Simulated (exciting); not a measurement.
**N: density, localisation and related maps**

```
N
1.0
     2.51947    0.00000    0.00000
    -1.25974    2.18193    0.00000
     0.00000    0.00000    2.44600
N
2
Direct
  0.33333 0.66667 0.75000
  0.66667 0.33333 0.25000
```

Space group P6₃/mmc; a structure from a database of computed crystals, not necessarily the ambient phase.

Method: Kohn-Sham DFT of a periodic cell, RPBE, all-electron LAPW+lo, shipped species files (exciting sodium).

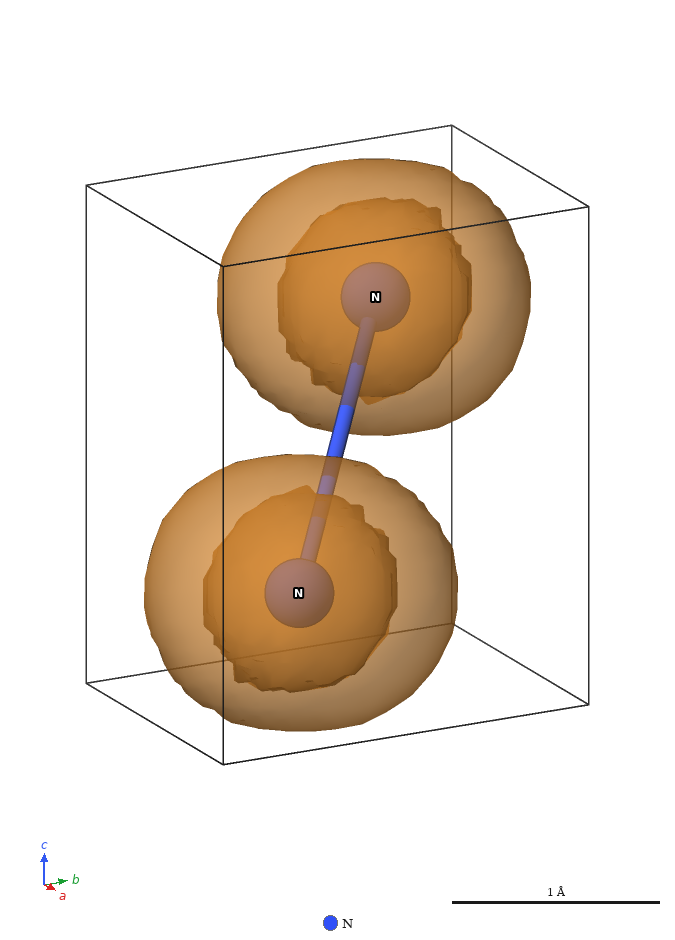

Figure 1. Isosurface of the electron localisation function at 0.7 (orange), seen slightly off an axis. Core shells and regions of very low density are left out. Sticks mark near contacts.

> Describe the localisation domains.

At this value the surface marks out two regions wrapped around N (the valence shell of each), counted in one cell of 2 atoms. Regions shared between cells count once. Along the contacts the grid gives the following. N–N (1.90 Å): the ELF peaks at about 0.85 in the valence shell of N, 0.6 Å from its nucleus, and is about 0.45 at the midpoint.

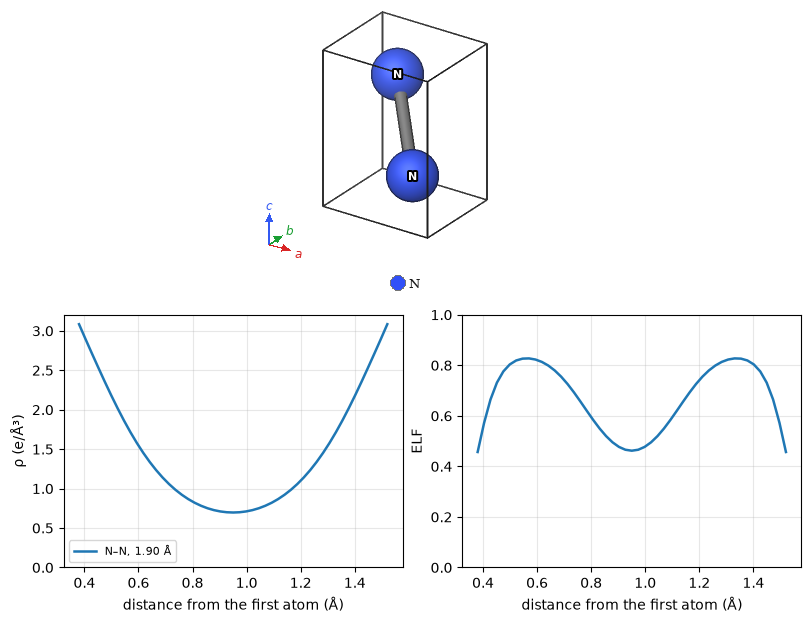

Figure 2. Total electron density and ELF along straight lines between neighbouring atoms. The curves leave out the atomic cores. The structure is drawn too.

> What can be read from the curves?

N–N (1.90 Å): ρ at the midpoint is about 0.7 e/Å³; the ELF peaks at about 0.85 in the valence shell of N, 0.6 Å from its nucleus, and is about 0.45 at the midpoint.

Timing: the RPBE single point behind this (2 atoms in its input) took 64 s of wall time on one thread of Intel Xeon 6975P-C (Granite Rapids). The command was `OMP_NUM_THREADS=1 exciting_smp`. The host was shared with other jobs, which can slow a run.
